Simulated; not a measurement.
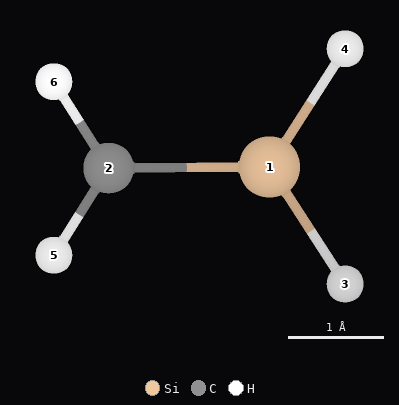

*The structure as given in the input (ball-and-stick view, seen on its broad side; atoms are numbered from 1 in the order of the input).*

Bond lengths as drawn: C–H 1.08 Å, C–Si 1.70 Å and H–Si 1.48 Å.

**Run report: CH$_{4}$Si, single-point calculation**

- system: CH$_{4}$Si
- method: RHF-MP2, frozen core/def2-QZVPP

The geometry comes from this level: PBE0-D4/def2-TZVP.

## Input file
```yaml
crystal:
  periodic: [false, false, false]
  atoms:
    - {symbol: Si, position_ang: [-0.298288, 1.380906, 0.294331]}
    - {symbol: C, position_ang: [-0.235711, 1.736437, -1.365593]}
    - {symbol: H, position_ang: [-1.564122, 1.349771, 1.056727]}
    - {symbol: H, position_ang: [0.908813, 1.078016, 1.091648]}
    - {symbol: H, position_ang: [-1.126524, 1.957453, -1.941968]}
    - {symbol: H, position_ang: [0.697667, 1.756791, -1.916049]}
basis:
  gaussian: {orbitals: "def2-QZVPP.json"}
correlation: {method: mp2}
```

Launched with:
```bash
dft run in.yaml --threads 4 --pin off --events-out ev --progress --plain --max-ram 9574MiB
```

## What the program printed
```
Functional definition: HF
  name "HF"
  cite "Fock, Z. Phys. 61, 126 (1930) doi:10.1007/BF01340294"
  parent pbe
  exchange = exact_x
  correlation = 0
1442 factors; integrals over basis functions are off by at most 5.9e-4 eV
mean field evaluation 1: about -8952.1034 eV, gradient 3.3e1 eV
mean field evaluation 2: about -8952.1044 eV, gradient 3.3e1 eV
mean field evaluation 4: about -8955.1334 eV, gradient 2.8e0 eV
mean field evaluation 8: about -8955.1825 eV, gradient 2.9e-1 eV
mean field -8955.18327265 eV, -329.0969152286 hartree, gradient 3.8e-6 eV, S^2 0.000000; 0 other end points of the search recorded, 0 dependent functions left out; unrestricted orbitals would lower it
mean field evaluation 16: about -8955.2182 eV, gradient 7.7e-2 eV
6 core orbitals not correlated: weight in the atoms' cores, before any rotation towards them, 1.000 or more for the frozen orbitals, at most 0.000 for the correlated occupied ones
reference -8955.18327265 eV, -329.0969152286 hartree; 6, 6 occupied and 235, 235 virtual orbitals, 1442 factors
second order -8.56352131 eV of doubles, -0.00000000 eV of singles
Total energy: -8963.74679396 eV, -329.4116188322 hartree
```

## Results in brief

| quantity | value |
| --- | --- |
| outcome | converged |
| total energy | −8963.7468 eV |
| mean-field energy | −8955.1833 eV |
| SCF solution under orbital rotations | stable within restricted orbitals |
| hardware | 4 threads of Arm Neoverse V2, 23 GiB of memory available, shared host |
| wall time | 2.2 s (CPU time 8 s) |
| peak memory | 0.57 GiB |
